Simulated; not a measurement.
# Reflectivity of titanium

Titanium (Ti) in the hexagonal space group P6₃/mmc, a = 2.950 Å and c = 4.680 Å. The response was computed with r²SCAN, for independent particles, on a mesh of 15 × 15 × 7 k-points. The carriers enter as a Drude term with a damping of 0.10 eV, which is set by hand. The field points across the optic axis.

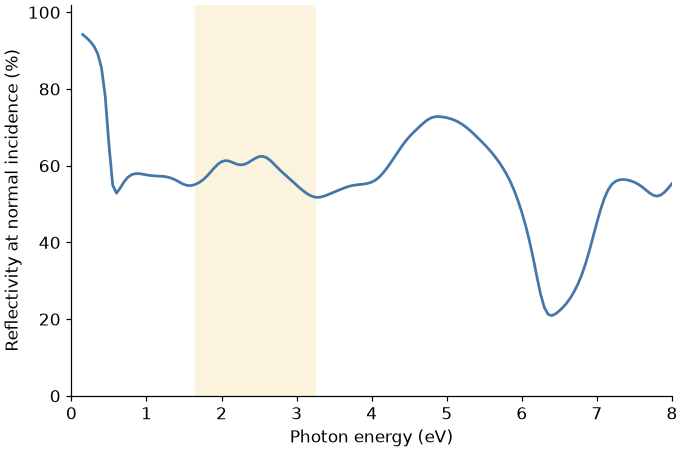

At 0.5 eV the metal reflects 65 % of the light. Within the visible range (shaded) the value runs between 52 and 62 %. The carriers alone would have a plasma energy of 3.8 eV; transitions between bands shape the curve as well.

Local fields are left out.

Measured cost: 31 s on 4 threads of Intel Xeon Platinum 8488C (Sapphire Rapids), shared host (SCF and optical response, r2SCAN, Ti, 2 atoms, k-mesh 11×11×6, cutoff 500 eV, dense mesh 15×15×7).
